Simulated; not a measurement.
# GaS: the best doping with electrons

GaS (space group R3̄m, No. 166), a = 3.579 Å and c = 23.857 Å, at 600 K. The bands were computed in the unnamed code with PBEsol on 15 × 15 × 15 k-points. Transport follows from them with one relaxation time τ for all states and with bands that stay as they are when carriers are added. The cell was relaxed with the same functional.

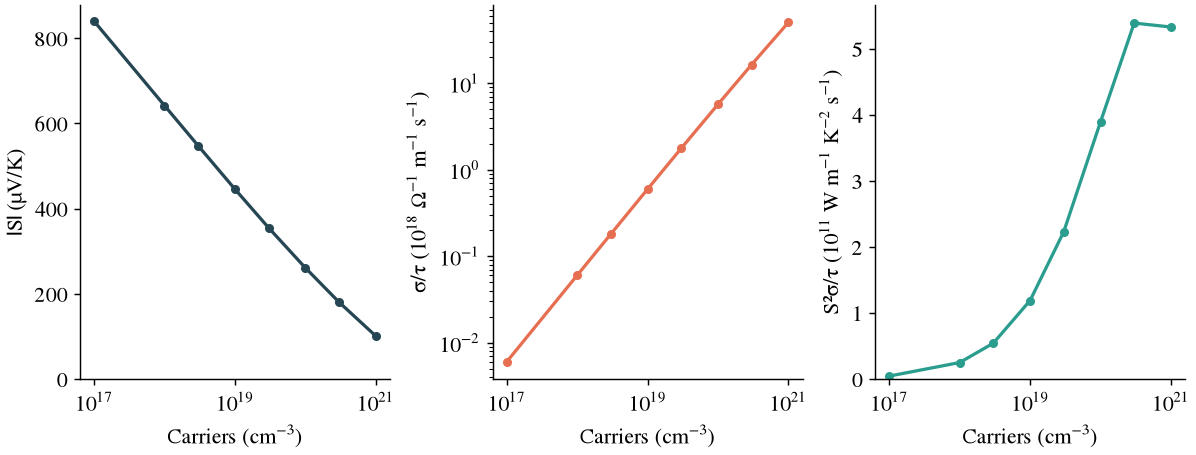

More electrons conduct better but lower |S|; S²σ weighs the two. Of the dopings shown, 3 × 10²⁰ cm⁻³ gives the largest S²σ/τ, 5.39 × 10¹¹ W m⁻¹ K⁻² s⁻¹, with |S| = 180 µV/K. To turn this into a power factor one needs τ, which these bands don't give: with τ = 10 fs it would be 54 µW cm⁻¹ K⁻². Whether the crystal can be doped that far is another question. Whether GaS takes this structure at room conditions isn't tested here.

Measured cost of this study's runs, whether or not they are used above (unnamed code, PBEsol, GaS, 4 atoms, cutoff 420 eV), all on 2 threads of Arm Neoverse V2, shared host:

| run | k-mesh | dense mesh | runs | wall time |
| --- | --- | --- | --- | --- |
| SCF | 6×6×6 | – | 1 | 3.5 s |
| cell relaxation | 9×9×9 | – | 2 | 34 to 50 s each |
| SCF, dense-mesh levels and bands, from a saved state | 9×9×9 | 15×15×15 | 1 | 29 s |
| SCF and states at listed k-points, from a saved state | 9×9×9 | – | 3 | 12 to 20 s each |
